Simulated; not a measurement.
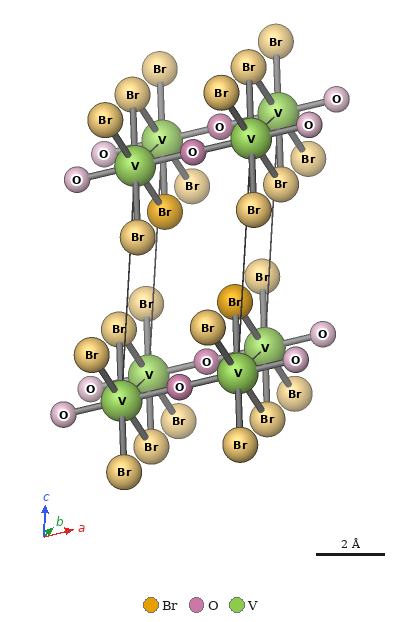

Figure 1. The structure as given in the input (ball-and-stick view of the cell of the calculation, seen slightly off an axis; neighbours outside the cell are drawn fainter). An atom can appear more than once, as a periodic image.

## Geometry relaxation of VBr2O (part 1 of 3)

The run: geometry relaxation of VBr2O (4 atoms in the cell). Method and program: DFT BLYP+U, scalar-relativistic, plane waves, PAW, Ueff = 3.25 eV on V d, spin-polarised.

The structure derives from a Materials Project entry. It belongs to a series of runs on one base structure; here: volume 22.137 Å³/atom. Figures and captions count atoms from 1; the log counts them from 0 in places.

### The input
```yaml
crystal:
  lattice:
    - [3.648114365, -0.0005120055, 0.0149319239]
    - [0.0004670971, 3.7586255161, 0.0073631235]
    - [1.7857603806, 1.8633839431, 6.4688402454]
  atoms:
    - { symbol: Br, position: [0.8603790281, 0.3596475712, 0.2810646831] }
    - { symbol: Br, position: [0.1396209719, 0.6403524288, 0.7189353169] }
    - { symbol: O, position: [0.5, 0.0, 0.0] }
    - { symbol: V, position: [0.0, 0.0, 0.0], spin: 0.99 }
basis:
  ecutwfc: 420
  ecutrho_ratio: 4
kpoints:
  mp_grid: { grid: [8, 6, 4] }
hamiltonian:
  xc: blyp
  hubbard:
    sites:
      - { species: V, l: d, u_eff: 3.25, starting_ns: start.occupation_matrices }
    ns_hold: { iters: 6 }
scf:
  occupations: { method: gaussian, width: 0.05 }
  lower_state_search: "off"
output:
  forces: true
  stress: true
  eigenvalues: true
  populations: true
magnetization:
  spin_polarized: true
relax:
  f_tol: 0.01
  max_steps: 40
  cell: { stress_tol: 0.1, fix: [volume] }
```

Launched with:
```bash
dft run input.yaml --threads 4 --pin off --max-ram 8192MiB --backend cpu --events-out ev --progress --plain --runs-dir out
```

### Log
```
Br: projections on atomic orbitals take those of the free atom [Ar 3d10] 4s2 4p5, of charge +0.00 (hamiltonian.pseudopotentials.projection_atoms); the dataset's partial waves leave at most 2.8e-6 of an orbital's norm unspanned inside its sphere
O: projections on atomic orbitals take those of the free atom [He] 2s2 2p4, of charge +0.00 (hamiltonian.pseudopotentials.projection_atoms); the dataset's partial waves leave at most 1.9e-8 of an orbital's norm unspanned inside its sphere
V: projections on atomic orbitals take those of the free atom [Ne] 3s2 3p6 3d3 4s2, of charge +0.00 (hamiltonian.pseudopotentials.projection_atoms); the dataset's partial waves leave at most 5.8e-7 of an orbital's norm unspanned inside its sphere
hamiltonian.hubbard.sites[].starting_ns: atoms 3 take their starting occupation matrices from start.occupation_matrices, whose run converged (SHA-256 )
Engine: dft, aarch64-unknown-linux-gnu
Pseudopotentials: kind: paw
Pseudopotential: Br, paw, valence charge 7, recommended cutoff 420 eV (normal), Br.paw
Pseudopotential: O, paw, valence charge 6, recommended cutoff 420 eV (normal), O.paw
Pseudopotential: V, paw, valence charge 13, recommended cutoff 420 eV (normal), V.paw
Functional definition: BLYP
  parameter beta = 0.0042
  parameter a = 0.04918
  parameter b = 0.132
  parameter c = 0.2533
  parameter d = 0.349
  exchange = b88_x(beta = beta)
  correlation = lyp_c(a = a, b = b, c = c, d = d)
Crystal: 4 atoms, lattice volume = 88.550 Å³
Basis set: ecut = 420 eV, 1725 PW (Γ), exchange–correlation on 50×54×96 points (8 copies of the dense FFT grid, shifted against one another)
Bands: 21, of which v1, the nominal top of the filled ones, is band 17 counted from 1 (16 counted from 0)
Symmetry: 2 space group operations
Space group: P-1 (ITA 2), of the structure as read, at distance tolerance 4.5e-5 Å
Magnetic group: BNS 2.4 (UNI 4), of the structure as read, at distance tolerance 4.5e-5 Å
k-points: 100 of 192
Non-local potential: Br, projectors of the file, l = 0: 2, l = 1: 2, l = 2: 2
Non-local potential: O, projectors of the file, l = 0: 2, l = 1: 2, l = 2: 1
Non-local potential: V, projectors of the file, l = 0: 3, l = 1: 2, l = 2: 3, l = 3: 1
PAW form: soft (Blöchl's): semilocal exchange-correlation on the pseudo side does not see the compensation charge
PAW frozen core: Br, regenerated for the run's functional, and the local potential with it (the file was generated under x = pbe(κ = 0.804, μ = 0.2195149727645171), c = pbe(β = 0.06672455060314922))
PAW frozen core: O, regenerated for the run's functional, and the local potential with it (the file was generated under x = pbe(κ = 0.804, μ = 0.2195149727645171), c = pbe(β = 0.06672455060314922))
PAW frozen core: V, regenerated for the run's functional, and the local potential with it (the file was generated under x = pbe(κ = 0.804, μ = 0.2195149727645171), c = pbe(β = 0.06672455060314922))
PAW one-centre angular grid: Br, 110 points (default); XC on 64 Gauss nodes
PAW one-centre angular grid: O, 110 points (default); XC on 64 Gauss nodes
PAW one-centre angular grid: V, 590 points (default); XC on 64 Gauss nodes
Initial density: superposition of atomic densities (chi_scale 0.1, normalization cell, long waves kept (reshape's long-wave potential 0.09 eV rms))
Starting moments: Σ|m| = 0.99 μB on 1 of 4 sites
Initial wavefunctions: pseudopotential atomic-orbital guess
Functional: x = b88, c = lyp
SCF iter   1: F=—  HF=-9079.255533 eV  |F-HF|=—  |Δ(HF+E_count)|=         —  Δρ=6.38e-2 (↑6.38e-2 ↓2.86e-2)  dr2=1.47e1  dr2_m=4.46e-1  M=1.138 μB ∫|m|=1.937 μB  β_m=1.00  ethr=3.10e-3  ⟨swp⟩=6.3  Hψ=19860  notcnv=0
preconditioner: auto → Kerker (q_TF=auto, 2.314 Å⁻¹)  [metal: Δε(μ)=0.034 eV  Ē_g=7.210 eV  σ=0.050 eV  W_gap=0.34  n_scr=20 (ndim 8)  ℏωp=19.7 eV  f_vac=0.011  D(μ)=1.37/eV (n_scr^D=2)]
spin=Collinear: Kerker preconditioning applied to the charge; magnetization (m = ρ↑ − ρ↓) channel mixes plain (no charge-response kernel on spin).
SCF iter   2: F=—  HF=-9078.629013 eV  |F-HF|=—  |Δ(HF+E_count)|=   6.27e-1  Δρ=3.46e-2 (↑3.46e-2 ↓1.81e-2)  dr2=2.01e0  dr2_m=9.83e-2  M=1.000 μB ∫|m|=1.515 μB  β_m=0.30  ethr=3.10e-3  ⟨swp⟩=3.0  Hψ=10303  notcnv=0  defer=100
preconditioner: auto → Resta (q_TF=auto, 2.314 Å⁻¹)  ε∞=6.4  [insulator: Δε(μ)=0.590 eV  Ē_g=8.453 eV  σ=0.050 eV  W_gap=1.00  n_scr=20 (ndim 8)  ℏωp=19.7 eV  f_vac=0.006  D(μ)=0.00/eV (n_scr^D=0)  ε∞_Penn≈6.4]
spin=Collinear: Resta preconditioning applied to the charge; magnetization (m = ρ↑ − ρ↓) channel mixes plain (no charge-response kernel on spin).
SCF iter   3: F=—  HF=-9078.431852 eV  |F-HF|=—  |Δ(HF+E_count)|=   1.97e-1  Δρ=1.51e-2 (↑1.51e-2 ↓9.12e-3)  dr2=4.48e-1  dr2_m=2.27e-2  M=1.000 μB ∫|m|=1.665 μB  β_m=0.30  ethr=3.10e-3  ⟨swp⟩=2.2  Hψ=7190  notcnv=0  defer=100
SCF iter   4: F=—  HF=-9078.408043 eV  |F-HF|=—  |Δ(HF+E_count)|=   2.38e-2  Δρ=8.35e-3 (↑8.35e-3 ↓5.32e-3)  dr2=1.68e-1  dr2_m=1.03e-2  M=1.000 μB ∫|m|=1.682 μB  β_m=1.00  ethr=1.36e-3  ⟨swp⟩=2.6  Hψ=7351  notcnv=0  defer=100
SCF iter   5: F=—  HF=-9078.409254 eV  |F-HF|=—  |Δ(HF+E_count)|=   1.21e-3  Δρ=2.37e-3 (↑2.37e-3 ↓1.93e-3)  dr2=1.38e-2  dr2_m=6.38e-4  M=1.000 μB ∫|m|=1.639 μB  β_m=0.30  ethr=5.10e-4  ⟨swp⟩=2.2  Hψ=6726  notcnv=0  defer=100
SCF iter   6: F=—  HF=-9078.418404 eV  |F-HF|=—  |Δ(HF+E_count)|=   9.15e-3  Δρ=1.27e-3 (↑1.27e-3 ↓1.25e-3)  dr2=4.09e-3  dr2_m=2.51e-4  M=1.000 μB ∫|m|=1.647 μB  β_m=1.00  ethr=4.17e-5  ⟨swp⟩=2.4  Hψ=7634  notcnv=0  defer=100
SCF iter   7: F=—  HF=-9078.423709 eV  |F-HF|=—  |Δ(HF+E_count)|=   5.30e-3  Δρ=5.26e-4 (↑5.26e-4 ↓3.71e-4)  dr2=2.82e-4  dr2_m=6.05e-5  M=1.000 μB ∫|m|=1.632 μB  β_m=0.30  ethr=1.24e-5  ⟨swp⟩=2.2  Hψ=7642  notcnv=0  defer=100
Mixer restart at iter 7: flushing history
SCF iter   8: F=—  HF=-9078.426582 eV  |F-HF|=—  |Δ(HF+E_count)|=         —  Δρ=6.42e-4 (↑6.42e-4 ↓5.49e-4)  dr2=1.48e-3  dr2_m=1.16e-5  M=1.000 μB ∫|m|=1.641 μB  β_m=1.00  ethr=8.54e-7  ⟨swp⟩=2.0  Hψ=7815  notcnv=0  defer=100
SCF iter   9: F=—  HF=-9078.427722 eV  |F-HF|=—  |Δ(HF+E_count)|=   1.14e-3  Δρ=3.21e-4 (↑3.21e-4 ↓1.92e-4)  dr2=2.20e-4  dr2_m=1.29e-5  M=1.000 μB ∫|m|=1.633 μB  β_m=0.30  ethr=8.54e-7  ⟨swp⟩=2.0  Hψ=7576  notcnv=0  defer=100
SCF iter  10: F=—  HF=-9078.428365 eV  |F-HF|=—  |Δ(HF+E_count)|=   6.43e-4  Δρ=1.09e-4 (↑8.16e-5 ↓1.09e-4)  dr2=1.18e-5  dr2_m=3.79e-6  M=1.000 μB ∫|m|=1.635 μB  β_m=0.30  ethr=6.66e-7  ⟨swp⟩=1.9  Hψ=5118  notcnv=0  defer=100
SCF iter  11: F=—  HF=-9078.428703 eV  |F-HF|=—  |Δ(HF+E_count)|=   3.39e-4  Δρ=8.02e-5 (↑7.63e-5 ↓8.02e-5)  dr2=5.64e-6  dr2_m=3.37e-6  M=1.000 μB ∫|m|=1.636 μB  β_m=0.30  ethr=3.58e-8  ⟨swp⟩=2.0  Hψ=6986  notcnv=0  defer=100
Mixer restart at iter 11: flushing history
spin-set hold released at iteration 11 (site moments contracting): the magnetisation degrees of freedom join the quasi-Newton model from the next iteration; the mixer history was flushed
SCF iter  12: F=—  HF=-9078.428874 eV  |F-HF|=—  |Δ(HF+E_count)|=   1.71e-4  Δρ=7.15e-5 (↑7.10e-5 ↓7.15e-5)  dr2=3.83e-6  dr2_m=3.13e-6  M=1.000 μB ∫|m|=1.636 μB  β_m=0.65  ethr=1.71e-8  ⟨swp⟩=2.0  Hψ=6990  notcnv=0  defer=100
SCF iter  13: F=—  HF=-9078.429056 eV  |F-HF|=—  |Δ(HF+E_count)|=   1.81e-4  Δρ=9.05e-5 (↑9.05e-5 ↓2.63e-5)  dr2=6.28e-6  dr2_m=2.32e-6  M=1.000 μB ∫|m|=1.638 μB  β_m=0.82  ethr=1.16e-8  ⟨swp⟩=2.2  Hψ=7433  notcnv=0  defer=100
SCF iter  14: F=—  HF=-9078.429057 eV  |F-HF|=—  |Δ(HF+E_count)|=   1.75e-6  Δρ=6.05e-5 (↑3.25e-5 ↓6.05e-5)  dr2=6.53e-6  dr2_m=6.23e-7  M=1.000 μB ∫|m|=1.638 μB  β_m=0.84  ethr=1.16e-8  ⟨swp⟩=2.0  Hψ=7035  notcnv=0  defer=100
SCF iter  15: F=—  HF=-9078.429058 eV  |F-HF|=—  |Δ(HF+E_count)|=   8.40e-7  Δρ=3.59e-5 (↑3.59e-5 ↓5.22e-6)  dr2=9.71e-7  dr2_m=3.30e-7  M=1.000 μB ∫|m|=1.639 μB  β_m=0.92  ethr=1.16e-8  ⟨swp⟩=2.2  Hψ=6036  notcnv=0  defer=100
SCF iter  16: F=—  HF=-9078.429059 eV  |F-HF|=—  |Δ(HF+E_count)|=   3.66e-7  Δρ=1.62e-5 (↑1.62e-5 ↓9.04e-6)  dr2=3.47e-7  dr2_m=8.57e-8  M=1.000 μB ∫|m|=1.640 μB  β_m=0.89  ethr=2.94e-9  ⟨swp⟩=1.8  Hψ=5304  notcnv=0  defer=100
iter 17 did not close the SCF: its close was put off for a magnetic moment that had not settled (scf_convergence_deferred on its scf_iter line)
SCF iter  17: F=-9078.429059 eV  HF=-9078.429059 eV  |F-HF|=3.63e-8  |Δ(HF+E_count)|=   3.93e-8  Δρ=8.15e-6 (↑8.15e-6 ↓2.88e-6)  dr2=5.37e-8  dr2_m=1.76e-8  M=1.000 μB ∫|m|=1.641 μB  β_m=0.94  ethr=3.03e-10  ⟨swp⟩=5.8  Hψ=17301  notcnv=0
SCF iter  18: F=-9078.429059 eV  HF=-9078.429059 eV  |F-HF|=7.28e-12  |Δ(HF+E_count)|=   1.71e-8  Δρ=1.62e-6 (↑1.62e-6 ↓6.94e-7)  dr2=1.33e-9  dr2_m=9.98e-10  M=1.000 μB ∫|m|=1.641 μB  ethr=1.63e-10  ⟨swp⟩=2.1  Hψ=13159  notcnv=0
SCF 1 converged in 18 iterations: F = -9078.429059 eV  dr2 = 1.33e-9
  greatest PAW one-centre occupation: 1.000 electrons in one spin orbital (limit 2), on the V atom at site 3 (counted from 0), in its partial waves of l = 0
relax step   1: F+E_penalty+E_count = -9078.42905865 eV  Δ(F+E_penalty+E_count) = +0.000e0 eV  max|allowed force component| = 1.270e-1 eV/Å  Δτ_max = 0.0000 Å  P = +1.392 GPa  Ω = 88.550 Å³  fix = [volume]  reactions: volume +1.392 GPa  (18 SCF iters, dr2 threshold 1.00e-7 eV, accepted)
Initial density: handed on by an earlier stage of this run
Starting moments: Σ|m| = 0.99 μB on 1 of 4 sites; this step starts from the density that it was given
Initial wavefunctions: those handed on with the density
iter 1 solved again at ethr=1.33e-5 eV; its pass at ethr=3.10e-3 eV (dr2=4.41e-3 eV) is discarded
```

Timing: the BLYP+U fixed-volume relaxation behind this (4 atoms in its input) took 67 s (wall time) on 4 threads of Arm Neoverse V1, with a peak memory of 0.76 GiB. The host was shared, and the program was a development build.
